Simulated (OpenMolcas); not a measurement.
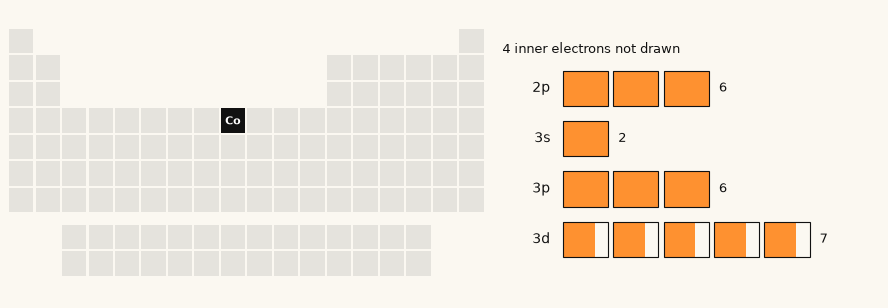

Left, the place of cobalt in the periodic table; right, the outer shells of the leading configuration of the lowest level: a box for each of the 2l + 1 orbitals, shaded by the share of the shell that is filled, with the electron count at the right.

Run report: Co²⁺, multiconfigurational calculation (part 1 of 2)

Co²⁺, among 4 point charges of −2.5 e at 1.55 Å, tetrahedron (Td), whose field is part of the energies. Computed at this level: state-averaged CASSCF, active space 7 electrons in the shell 3d, basis ANO-RCC-VDZP, DKH2 scalar Hamiltonian, spin-orbit coupling by RASSI with atomic mean-field integrals (OpenMolcas).

## The input
```
&GATEWAY
Coord
1

Co 0.0 0.0 0.0
Basis=ANO-RCC-VDZP
Group=NoSym
NoMove
AngMom=0.0 0.0 0.0
AMFI
XField
4 Angstrom 0
0.894893 0.894893 0.894893 -2.500000
0.894893 -0.894893 -0.894893 -2.500000
-0.894893 0.894893 -0.894893 -2.500000
-0.894893 -0.894893 0.894893 -2.500000
&SEWARD
&RASSCF
FileOrb=start.orb
Symmetry=1
Spin=4
nActEl=7 0 0
Inactive=9
Ras2=5
CIRoot=10 10 1
SDav=10
CIMx=300
Iter=120 100
PrWF=0.3
OrbListing=Nothing
MaxOrb=0
SupSym
1
10 10 11 12 13 14 23 24 25 26 27
>>> COPY $Project.JobIph JOB001
&RASSCF
FileOrb=start.orb
Symmetry=1
Spin=2
nActEl=7 0 0
Inactive=9
Ras2=5
CIRoot=40 40 1
SDav=40
CIMx=300
Iter=120 100
PrWF=0.3
OrbListing=Nothing
MaxOrb=0
SupSym
1
10 10 11 12 13 14 23 24 25 26 27
>>> COPY $Project.JobIph JOB002
&RASSI
NrOfJobIphs=2 10 40
1 2 3 4 5 6 7 8 9 10
1 2 3 4 5 6 7 8 9 10 11 12 13 14 15 16 17 18 19 20 21 22 23 24 25 26 27
28 29 30 31 32 33 34 35 36 37 38 39 40
IphNames
JOB001
JOB002
EJob
SpinOrbit
DIPRint=1.0
SOCoupling=1000.0
Subsets=2
Property=9
'ANGMOM' 1 'ANGMOM' 2 'ANGMOM' 3 'MLTPL  1' 1 'MLTPL  1' 2 'MLTPL  1' 3
'AMFI' 1 'AMFI' 2 'AMFI' 3
SOProperty=3
'ANGMOM' 1 'ANGMOM' 2 'ANGMOM' 3
```

The file start.orb holds starting orbitals from an earlier step. A driver script formed the levels outside the program, from RASSI's spin-orbit matrix and the active-space energies, averaged over the components of each term or state.

Launched with:
```bash
OMP_NUM_THREADS=1 MOLCAS_MEM=1689 MOLCAS_PROJECT=a pymolcas a.inp > a.log  # once for each step of the input, in one work folder
```

## Log (extracts)
```
--- SEWARD ---
Basis set label: CO.ANO-RCC...5S4P2D1F.

      Electronic valence basis set:
      ------------------
      Associated Effective Charge  27.000000 au
      Associated Actual Charge     27.000000 au
      Nuclear Model: Point charge

      Shell  nPrim  nBasis  Cartesian Spherical Contaminant
         s      21       5        X
         p      15       4        X
         d      10       2                 X
         f       6       1                 X
                  Relativistic Douglas-Kroll-Hess integrals:
                    - DKH order of Hamiltonian: 2
                    - DKH order of Properties : 0
                  Atomic mean-field integrals
--- RASSCF ---
Wave function specifications:
      -----------------------------

      Number of closed shell electrons          18
      Number of electrons in active shells       7
      Max number of holes in RAS1 space          0
      Max nr of electrons in RAS3 space          0
      Number of inactive orbitals                9
      Number of active orbitals                  5
      Number of secondary orbitals              20
      Spin quantum number                      1.5
      State symmetry                             1
Orbital specifications:
      -----------------------

      Symmetry species                           1
                                                 a
      Frozen orbitals                            0
      Inactive orbitals                          9
      Active orbitals                            5
      RAS1 orbitals                              0
      RAS2 orbitals                              5
      RAS3 orbitals                              0
      Secondary orbitals                        20
      Deleted orbitals                           0
      Number of basis functions                 34
      Number of CSFs                            10
      Number of root(s) required                10
      Iter CI   SX   CI       RASSCF       Energy    max ROT     max BLB   max BLB  Level Ln srch  Step   QN
          iter iter root      energy       change     param      element    value   shift minimum  type update
 Nr of preliminary CI iterations:   1
      Total energies have been shifted. Add                -1000.00 au
        1   1    6    0  -397.81780733    0.00E+00   8.72E-02   10  23 1  2.02E-01*  0.00   0.00    SX    NO
        2   1    7    0  -397.82875751   -1.10E-02* -8.24E-02    9  22 1  1.98E-01*  0.00   0.00    SX    NO
        3   1    6    0  -397.82632707    2.43E-03* -7.13E-02    7  20 1 -1.96E-01*  0.00   0.00    SX    NO
        4   1    7    0  -397.82937816   -3.05E-03* -7.48E-02    9  22 1  1.94E-01*  0.00   0.00    SX    NO
        5   1    6    0  -397.82627039    3.11E-03* -2.39E-02    7  20 1 -1.97E-01*  0.00   0.49    LS   YES
        6   1    6    0  -397.85603513   -2.98E-02*  2.53E-02    7  20 1 -7.05E-02*  0.00   1.59    SX   YES
        7   1    6    0  -397.85764345   -1.61E-03*  2.18E-02    9  22 1  6.03E-02*  0.00   0.55    SX   YES
        8   1    6    0  -397.85834263   -6.99E-04*  1.90E-02    9  22 1 -5.18E-02*  0.00   0.53    SX   YES
        9   1    6    0  -397.85888857   -5.46E-04* -1.72E-02    9  22 1  4.63E-02*  0.00   0.53    SX   YES
       10   1    6    0  -397.85917428   -2.86E-04*  1.57E-02    9  22 1 -4.21E-02*  0.00   0.52    SX   YES
        ...
       40   1    6    0  -397.86038926    2.61E-09  -5.67E-03    9  22 1 -2.07E-02*  0.00   0.50    SX   YES
       41   1    5    0  -397.86070713   -3.18E-04* -1.64E-03    9  22 1  8.49E-03*  0.00   0.71    QN   YES
       42   1    4    0  -397.86077076   -6.36E-05* -2.19E-06    9  22 1  2.62E-05   0.00   1.00    QN   YES
       43   1    3    0  -397.86077076   -2.47E-10   4.64E-07    9  22 1  3.36E-06   0.00   1.17    QN   YES
      Convergence after 43 iterations
       44   1    3    0  -397.86077076   -4.55E-12   4.64E-07    6  15 1 -5.15E-08   0.00   1.17    QN   YES
      Natural orbitals and occupation numbers for root  1
      sym 1:   1.000000   1.000000   2.000000   2.000000   1.000000
      Natural orbitals and occupation numbers for root  2
      sym 1:   1.000000   1.022422   1.977578   1.977578   1.022422
      Natural orbitals and occupation numbers for root  3
      sym 1:   1.988160   1.000000   1.988160   1.011840   1.011840
::    RASSCF root number  1 Total energy:  -1397.93396997
::    RASSCF root number  2 Total energy:  -1397.89408704
::    RASSCF root number  3 Total energy:  -1397.89408704
::    RASSCF root number  4 Total energy:  -1397.89408704
::    RASSCF root number  5 Total energy:  -1397.86560016
::    RASSCF root number  6 Total energy:  -1397.86560016
::    RASSCF root number  7 Total energy:  -1397.86560016
::    RASSCF root number  8 Total energy:  -1397.79822535
::    RASSCF root number  9 Total energy:  -1397.79822535
::    RASSCF root number 10 Total energy:  -1397.79822535
--- RASSCF ---
Wave function specifications:
      -----------------------------

      Number of closed shell electrons          18
      Number of electrons in active shells       7
      Max number of holes in RAS1 space          0
      Max nr of electrons in RAS3 space          0
      Number of inactive orbitals                9
      Number of active orbitals                  5
      Number of secondary orbitals              20
      Spin quantum number                      0.5
      State symmetry                             1
Orbital specifications:
      -----------------------

      Symmetry species                           1
                                                 a
      Frozen orbitals                            0
      Inactive orbitals                          9
      Active orbitals                            5
      RAS1 orbitals                              0
      RAS2 orbitals                              5
      RAS3 orbitals                              0
      Secondary orbitals                        20
      Deleted orbitals                           0
      Number of basis functions                 34
      Number of CSFs                            40
      Number of root(s) required                40
      Iter CI   SX   CI       RASSCF       Energy    max ROT     max BLB   max BLB  Level Ln srch  Step   QN
          iter iter root      energy       change     param      element    value   shift minimum  type update
 Nr of preliminary CI iterations:   1
      Total energies have been shifted. Add                -1000.00 au
        1   1    4    0  -397.74113894    0.00E+00   7.86E-03   10  23 1 -1.67E-02*  0.00   0.00    SX    NO
        2   1    6    0  -397.74124220   -1.03E-04*  5.91E-03    7  20 1 -1.97E-02*  0.00   0.00    SX    NO
        3   1    6    0  -397.74120745    3.48E-05*  6.82E-03    7  20 1  1.81E-02*  0.00   0.00    SX    NO
        4   1    6    0  -397.74115750    4.99E-05*  7.23E-03    7  20 1 -2.00E-02*  0.00   0.00    SX    NO
        5   1    6    0  -397.74110675    5.07E-05*  5.31E-03    7  20 1  2.14E-02*  0.00   0.48    SX   YES
        6   1    6    0  -397.74144404   -3.37E-04*  1.54E-03    7  20 1 -8.87E-03*  0.00   0.71    QN   YES
        7   1    4    0  -397.74151514   -7.11E-05* -2.16E-05    7  20 1 -9.75E-05   0.00   1.01    QN   YES
        8   1    3    0  -397.74151515   -1.22E-08*  2.75E-07    7  20 1  2.94E-06   0.00   1.00    QN   YES
        9   1    2    0  -397.74151515   -2.96E-12   6.96E-08    7  20 1  4.56E-07   0.00   2.50    QN   YES
      Convergence after  9 iterations
       10   1    2    0  -397.74151515   -4.55E-13   6.96E-08   12  25 1  2.59E-08   0.00   2.50    QN   YES
      Natural orbitals and occupation numbers for root  1
      sym 1:   0.989521   1.061966   1.928124   1.056173   1.964216
      Natural orbitals and occupation numbers for root  2
      sym 1:   1.082253   1.009807   1.964216   1.015600   1.928124
      Natural orbitals and occupation numbers for root  3
      sym 1:   1.026299   1.030206   1.957067   1.100744   1.885684
::    RASSCF root number  1 Total energy:  -1397.83350636
::    RASSCF root number  2 Total energy:  -1397.83350636
::    RASSCF root number  3 Total energy:  -1397.82883207
::    RASSCF root number  4 Total energy:  -1397.82883207
::    RASSCF root number  5 Total energy:  -1397.82883207
::    RASSCF root number  6 Total energy:  -1397.80861060
::    RASSCF root number  7 Total energy:  -1397.80708634
::    RASSCF root number  8 Total energy:  -1397.80708634
::    RASSCF root number  9 Total energy:  -1397.80708634
::    RASSCF root number 10 Total energy:  -1397.79246451
::    RASSCF root number 11 Total energy:  -1397.79246451
::    RASSCF root number 12 Total energy:  -1397.79246451
::    RASSCF root number 13 Total energy:  -1397.78815173
::    RASSCF root number 14 Total energy:  -1397.78815173
::    RASSCF root number 15 Total energy:  -1397.78815173
::    RASSCF root number 16 Total energy:  -1397.77596653
::    RASSCF root number 17 Total energy:  -1397.77596653
::    RASSCF root number 18 Total energy:  -1397.76784105
::    RASSCF root number 19 Total energy:  -1397.76784105
::    RASSCF root number 20 Total energy:  -1397.76784105
::    RASSCF root number 21 Total energy:  -1397.75189698
::    RASSCF root number 22 Total energy:  -1397.75189698
::    RASSCF root number 23 Total energy:  -1397.75189698
::    RASSCF root number 24 Total energy:  -1397.75105582
::    RASSCF root number 25 Total energy:  -1397.75105582
::    RASSCF root number 26 Total energy:  -1397.75105582
::    RASSCF root number 27 Total energy:  -1397.72114951
::    RASSCF root number 28 Total energy:  -1397.72114951
::    RASSCF root number 29 Total energy:  -1397.69975640
::    RASSCF root number 30 Total energy:  -1397.69587673
```

(Continued in part 2.) Outcome of the run: converged.

Run time: the OpenMolcas run behind this took 13 s (wall time) on one thread of Arm Neoverse V1. The host was shared, so the time is rough.
